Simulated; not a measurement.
# The self-interstitial N_i (6-fold void) in AlN (F-43m) at charge −2, part 2 of 2

Wanted: the geometry of N_i (6-fold void) at charge −2 in AlN (F-43m), and the states that it brings. We take a cell of 54 host atoms with 1 N put in.

Plane-wave PAW DFT, r2SCAN; relaxation and single points of a defect supercell at fixed charge in a uniform background.

So far: Set-up; Relaxing the atoms, r2SCAN.

## (2) Relaxing the atoms, r2SCAN (continued)

Level of this step: plane-wave PAW DFT, r2SCAN; relaxation of all atoms of a defect supercell at fixed charge in a uniform background.

The steps of the relaxation:

```
step  energy less that of the first step (eV)  largest force component (eV/Å)
   1                                   0.0000                          8.0004
   2                                  -4.0631                          5.2747
   3                                  -6.2541                          1.1028
   4                                  -6.8999                          1.6378
   5                                  -7.5153                          1.7176
   6                                  -7.9391                          0.8890
   7                                  -8.2844                          0.7370
   8                                  -8.3251                          0.7613
   9                                  -8.3650                          0.1380
  10                                  -8.3664                          0.0840
  11                                  -8.3681                          0.0262
  12                                  -8.3682                          0.0174
```

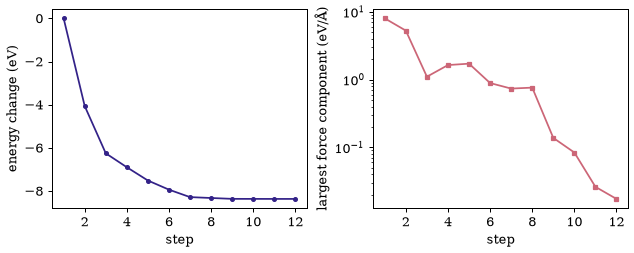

Energy and largest force along the relaxation.

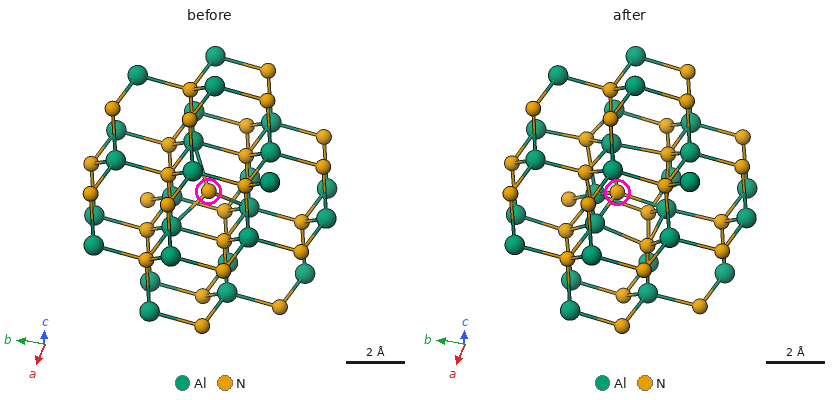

Before and after: the atoms that start within 5 Å of the centre. N55, which moves most, is ringed if it is among them.

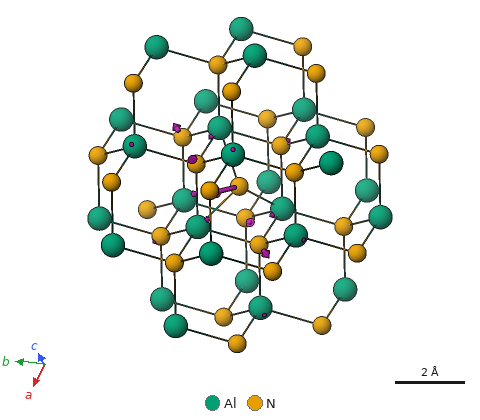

Displacements in the relaxation from the typed sites near the centre, exaggerated, the mean shift taken out; the longest in the cell stands for 0.93 Å.

The atoms that moved most (Å, from the sites as typed, ahead of the random displacement, the mean shift of all atoms taken out):

```
atom      dx      dy      dz  length
 N55   0.540   0.540   0.524   0.926
 N44  -0.005  -0.249  -0.005   0.249
  N2  -0.249  -0.005  -0.005   0.249
 N46   0.236  -0.012  -0.009   0.236
  N4  -0.012   0.235  -0.009   0.236
 Al9  -0.027  -0.027  -0.139   0.144
 Al7   0.007   0.007  -0.140   0.140
Al45  -0.022  -0.001   0.114   0.116
```

The largest force component ends at 0.0174 eV/Å, within the tolerance of 0.02 eV/Å. The energy fell by 8.37 eV, counted from the randomly displaced start.

Neighbours of N55 at the end:

```
atom  distance (Å)
 Al9         1.802
Al45         1.804
 Al3         1.805
 Al7         1.811
 N40         2.252
  N8         2.274
  N4         2.427
 N46         2.427
  N2         2.428
 N44         2.428
```

## (3) Single point on the relaxed structure

Defect states can disperse in a cell of this size, so the energy is taken again at a 2×2×2 shifted mesh, on the relaxed structure. This run also reports how far each state near the gap is spread, and the spin density at the nuclei.

The sampling is now a 2×2×2 shifted mesh.

qm2_M1.point/input.yaml reads:

```yaml
crystal:
  checkpoint: "../qm2_M1.relax.run"
  host: checkpoint
total_charge: -2
basis:
  ecutwfc: 500
  xc_grid: 2
hamiltonian:
  xc: r2scan
kpoints:
  mp_grid: { grid: [2, 2, 2], shift: [0.5, 0.5, 0.5] }
magnetization:
  spin_polarized: true
  initial_magnetization: 1
  spin_locking: { lock_magnetization: hard }
scf:
  occupations: { method: fermi_dirac, width: 0.01 }
  max_iter: 100
output:
  forces: true
  eigenvalues: true
  charged_corrections:
    epsilon: 4.64
    static_epsilon: 8.52
    defect_position: [0.875, 0.208333, 0.208333]
  eigenstates: { localisation: true }
  populations: true
  efg: {}
checkpoint:
  read: "../qm2_M1.relax.run"
  write: "../qm2_M1.point.run"
  compress: false
  write_wavefunctions: false
  write_every: 100000
```

Launch:

```
$ dft run input.yaml --threads 4 --pin off --max-ram 7536MiB --backend cpu --events-out ev --progress --plain --runs-dir out
```

Numbers of over 12 decimals in the logs are rounded to 6 here.

Log:

```text
[...]
crystal.checkpoint: the structure is that of <dir>, a `relax` run, at its step 12: its result, under r2scan at a charge of -2 e; 55 atoms read, 0 with a starting moment; crystal.structure_sha256 for this input is
[...]
Crystal: 55 atoms, lattice volume = 563.217 Å³
Basis set: ecut = 500 eV, 14331 PW (Γ), exchange–correlation on 144×144×144 points (8 copies of the dense FFT grid, shifted against one another)
Bands: 167, of which v1, the nominal top of the filled ones, is band 112 counted from 1 (111 counted from 0)
Symmetry: 1 space group operations
[...]
k-points: 4 of 8 (time reversal used)
[...]
Stability of the state it starts from, as read at its close in the collinear treatment: not read, because the mixer in use, unlike msr1, does not test its closes by its own steps (another_mixer); its run was given moments
Starting moments: Σ|m| = 1 μB on 55 of 55 sites; this step starts from the density that it was given
[...]
SCF iter   9: F=-25427.385309 eV  HF=-25427.385309 eV  |F-HF|=3.16e-9  |Δ(HF+E_count)|=   3.65e-8  Δρ=1.68e-6 (↑1.66e-6 ↓1.68e-6)  dr2=4.51e-8  dr2_τ=5.49e-10  dr2_m=4.15e-10  M=1.000 μB ∫|m|=1.147 μB  ethr=4.48e-11  ⟨swp⟩=16.9  Hψ=7314  notcnv=0
SCF 1 converged in 9 iterations: F = -25427.385309 eV  dr2 = 4.51e-8
[...]
this state was not tested for a lower state beside it, because the mixer in use, unlike msr1, does not test its closes by its own steps (another_mixer; see scf.mixing.algorithm and scf.lower_state_search)
SCF converged after 9 iterations
Magnetization: 1.0000 μB (112.0000 up, 111.0000 down)
Absolute magnetization: 1.1500 μB (∫|ρ↑−ρ↓|, with the PAW one-centre terms)
[...]
Per-site moments (μB) at R_I (Å): [(5.437746749901738e-5, 0.742721), (-0.000799073, 0.739895), (0.00226848, 0.744450), [... 52 left out ...]
Free energy (F): -25427.385309 eV
[...]
Internal energy: -25427.385309 eV  (E = F + TS)
E sigma→0 (E₀):  -25427.385309 eV
Fermi energy:    9.571554 (↑ 9.983222, ↓ 9.571552) eV
[...]
--- Forces (eV/Å), atoms counted from 1 ---
  atom   1  Al     0.05920165     0.02368801     0.02202149
  atom   2  N     -0.07246054    -0.06391063    -0.08033647
  atom   3  Al     0.07677297    -0.01315091     0.06855788
  [... 3 atoms left out ...]
  atom   7  Al     0.06713182     0.06538759    -0.03939415
  [... 1 atom left out ...]
  atom   9  Al     0.01432783     0.01387351    -0.02787879
  [... 28 atoms left out ...]
  atom  38  N     -0.06948975    -0.06850549    -0.07352462
  atom  39  Al     0.03585075     0.03710976     0.06790323
  atom  40  N     -0.06909259    -0.07436053    -0.11087593
  [... 3 atoms left out ...]
  atom  44  N     -0.06553005    -0.07146704    -0.07902025
  atom  45  Al    -0.01631802     0.07992650     0.06352178
  [... 9 atoms left out ...]
  atom  55  N     -0.06185570    -0.05848923     0.01807000
  max |Σ_I F_I| component: 4.73e-2 eV/Å
--- PAW observables at the nuclei: V_zz in 10²¹ V/m², potentials from the cell's mean, atoms counted from 1 ---
  [... 2 lines on atoms farther from the defect left out ...]
  atom   2  N  V_zz =    -2.434610   η = 0.3190   by run symmetry: allowed
            electrostatic potential = -517.624974 V   contact ρ = 1409.541130 e/Å³   contact ρ_s (e/Å³): all electrons -0.036007, valence -0.035499
  atom   3  Al V_zz =    -3.874693   η = 0.3498   by run symmetry: allowed
[...]
atom   7  Al V_zz =    -3.638490   η = 0.3986   by run symmetry: allowed
[...]
atom   9  Al V_zz =    -3.859380   η = 0.3453   by run symmetry: allowed
[...]
atom  38  N  V_zz =    -0.205256   η = 0.9873   by run symmetry: allowed
[...]
atom  39  Al V_zz =    -0.882885   η = 0.4933   by run symmetry: allowed
[...]
atom  40  N  V_zz =    -0.591029   η = 0.9213   by run symmetry: allowed
[...]
atom  44  N  V_zz =    -2.433167   η = 0.3198   by run symmetry: allowed
[...]
atom  45  Al V_zz =    -3.882848   η = 0.3547   by run symmetry: allowed
[...]
atom  55  N  V_zz =   +10.090894   η = 0.0045   by run symmetry: allowed
[...]
--- Charged-cell corrections in eV (Makov–Payne, q = -2.000 e, ε = 4.640 of the electrons, 8.520 with the ions) ---
[...]
E_corr1          = +2.170758  (monopole, q²α_M/2εL)
  F Makov-Payne    = n/a  (the rows are of the electrons' constant alone; dft place-levels tells what screens the charge)
[...]
--- Band table (eV; the first three rows and the last of 8) ---
[...]
[... further k-points left out ...]
--- Löwdin populations: 55 sites ---
  site symbol       q [e]    m [muB]
     0     Al      1.8950    -0.0002
     1      N      6.0807    -0.0006
     2     Al      1.8774    -0.0112
  [... 3 atoms left out ...]
     6     Al      1.8770    -0.0103
  [... 1 atom left out ...]
     8     Al      1.8773    -0.0109
  [... 28 atoms left out ...]
    37      N      6.0733     0.0000
    38     Al      1.8936     0.0061
    39      N      6.0095     0.1811
  [... 3 atoms left out ...]
    43      N      6.0807    -0.0006
    44     Al      1.8774    -0.0112
  [... 9 atoms left out ...]
    54      N      6.0030     0.6218
  spilling = 0.008917 (of n_electrons = 223.000000)
```

It took 1.7 min on 4 threads of Arm Neoverse V1, shared host; peak memory 3 GiB.

Reading the cycles: dr2 is the Hartree energy of the density residual (eV), the measure of convergence; HF is the Harris–Foulkes estimate of the energy, which meets the free energy F at convergence.

Under r2SCAN at a 2×2×2 shifted mesh the largest force component on this structure is 0.11 eV/Å, so it isn't at rest in these settings.

From eigenstates.tsv, first k-point; energies on the run's zero. The participation number counts the atoms that a state is spread over, of 55; bands count from 0.

```
spin  band  energy (eV)  occupation  participation  largest share on  share
down   105        6.716        1.00           13.8                N4   0.13
down   106        6.724        1.00           13.7                N8   0.19
down   107        6.958        1.00           13.9               N12   0.15
down   108        6.964        1.00           15.7               N16   0.13
down   109        8.586        1.00            4.8               N55   0.42
down   110        8.670        1.00            5.3               N55   0.39
down   111       10.365        0.00            4.3               N55   0.44
down   112       11.867        0.00           45.5              Al37   0.03
down   113       12.019        0.00           50.5              Al37   0.03
down   114       12.031        0.00           49.6              Al37   0.03
down   115       12.227        0.00           51.9               N36   0.03
  up   106        6.714        1.00           13.3               N46   0.13
  up   107        6.925        1.00           12.4               N12   0.17
  up   108        6.943        1.00           16.5               N16   0.12
  up   109        8.370        1.00            5.1               N55   0.40
  up   110        8.483        1.00            5.7               N55   0.37
  up   111        8.624        1.00            4.7               N55   0.38
  up   112       11.862        0.00           45.5              Al37   0.03
  up   113       11.975        0.00           50.2              Al37   0.03
  up   114       12.029        0.00           49.6              Al37   0.03
  up   115       12.213        0.00           51.8               N36   0.03
  up   116       12.730        0.00           48.8              Al11   0.04
```

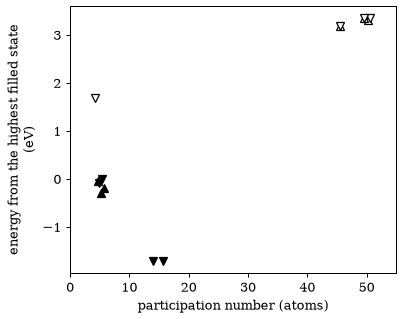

States next to the filling edge at the first k-point: energy against spread. Filled marks are occupied, open marks empty; triangles up and down are the spins.

Under r2SCAN at the first k-point of a 2×2×2 shifted mesh, the highest filled state is spin down, spread over 5 of 55 atoms, and the lowest empty one, 1.70 eV above it, is spin down, spread over 4 of 55 atoms.

Valence electrons by atom (Löwdin), nearest atoms first, with the excess over far atoms of the same element, which can also hold differences between inequivalent host sites (the log counts sites from 0):

```
atom  distance from the centre (Å)  electrons  excess
 N55                          0.93      6.003  -0.078
 Al7                          1.69      1.877  -0.015
Al45                          1.76      1.877  -0.014
 Al3                          1.76      1.877  -0.014
 N40                          1.88      6.010  -0.072
 N44                          2.04      6.081  -0.001
  N2                          2.04      6.081  -0.001
 Al9                          2.73      1.877  -0.014
```

The largest moments in the atoms' spheres: N55 0.45, N40 0.14, N8 0.13, N52 0.00, N22 0.00, N54 0.00 μB.

Isotropic hyperfine couplings from the contact spin densities (Fermi contact term with core polarisation, no dipolar part), the largest:

```
atom  isotope  distance from the centre (Å)  contact spin density (e/Å³)  A (MHz)
 N40      14N                          1.88                        0.998     47.8
  N8      14N                          2.90                        0.932     44.6
 N55      14N                          0.93                        0.440     21.1
 Al3     27Al                          1.76                      -0.0794    -13.7
Al45     27Al                          1.76                      -0.0793    -13.7
 Al9     27Al                          2.73                      -0.0717    -12.4
 Al7     27Al                          1.69                      -0.0676    -11.7
Al39     27Al                          2.82                       0.0320      5.5
Al41     27Al                          3.55                       0.0318      5.5
Al25     27Al                          4.16                       0.0305      5.3
```

From the caveats of place-levels on the r2SCAN run of this state at a 2×2×2 shifted mesh, each cut to its opening words:

- charge −2 (1 μB): it parts from the run at its places by a charge that spreads by about 1.4 Å along one vector (1.3 Å or more is wide), by its potential at epsilon 4.64, taken [...]
- charge −2 (1 μB): its alignment with the host at atomic sites is doubtful: the mean over the far sites moves by +0.0559 eV from their farther parts to their nearer, more than [...]
- charge −2 (1 μB): the far atoms show a dipole or second moment of the defect's charge, for which the correction takes or leaves out 0.107 eV: further moments aren't read, and [...]
- charge −2 (1 μB): its displacements don't fall off away from the defect: farther atoms stand 0.02 Å off the host's places
- charge −2 (1 μB): flagged: stability check not made

## (4) Results

| Property | Result |
| --- | --- |
| charge | −2 |
| total moment | 1.00 μB, locked in the input |
| energy gained in the first finished relaxation of this state as set up | 8.37 eV, from the start as set up |
| largest displacement from the places given at the start | 0.93 Å |
| neighbours of N55 | Al 1.80, Al 1.80, Al 1.80, Al 1.81, N 2.25, N 2.27 Å |
| highest filled state at the first k-point | spin down, spread over 5 of 55 atoms |
| lowest empty state at the first k-point | 1.70 eV above it, spin down, spread over 4 of 55 atoms |
| largest moment in an atom's sphere | 0.45 μB on N55 |
| largest contact hyperfine coupling | 48 MHz (14N, N40) |

In words: At charge −2 the cell relaxes by 8.37 eV from its start (a figure that depends in part on that start) in its first finished relaxation; after the last one (r2SCAN) atoms stand up to 0.93 Å from the places given at the start; at the first k-point the highest filled state is spread over 5 of 55 atoms and the lowest empty one lies 1.70 eV above it. place-levels (r2SCAN) holds charge −2 at 1 μB, and puts (−1/−2) at 4.89 eV (no change of the lowest state) and (−2/−3) at 4.34 eV (no change of the lowest state) above the valence top, with a gap of 3.93 eV. The energy fell by 8.368 eV from the randomly displaced start; against the sites as typed, N55 ends farthest off, by 0.93 Å, once the mean shift is taken out. N55 ends 0.93 Å from where it was put, so the defect's name tells the start alone. Against a neutral run at the same places, place-levels reads the difference in charge as wide (1.42 Å where it is widest against the cell, wide from 1.31 Å); the carrier so read can be that of either run. Keep in mind: r2SCAN makes the gap too small and tends to spread out bound carriers; force components of up to 0.11 eV/Å remain in a run at the final settings.

[Logs are printed without paths, hosts, clocks, repeated set-up lines and the standing remarks that a program may print on its own settings, such as how far it seeks lower states.]

[Hosts, paths, dates, database ids (printed as entryN), source tags and the programs' standing remarks are cut or masked in the printed files.]

[A defect's name tells the site on which it was built; relaxed atoms can leave that site.]

[For some hosts the program warned that the k-mesh of the response run may be too coarse for force constants and the static dielectric constant; such warnings are not shown here.]
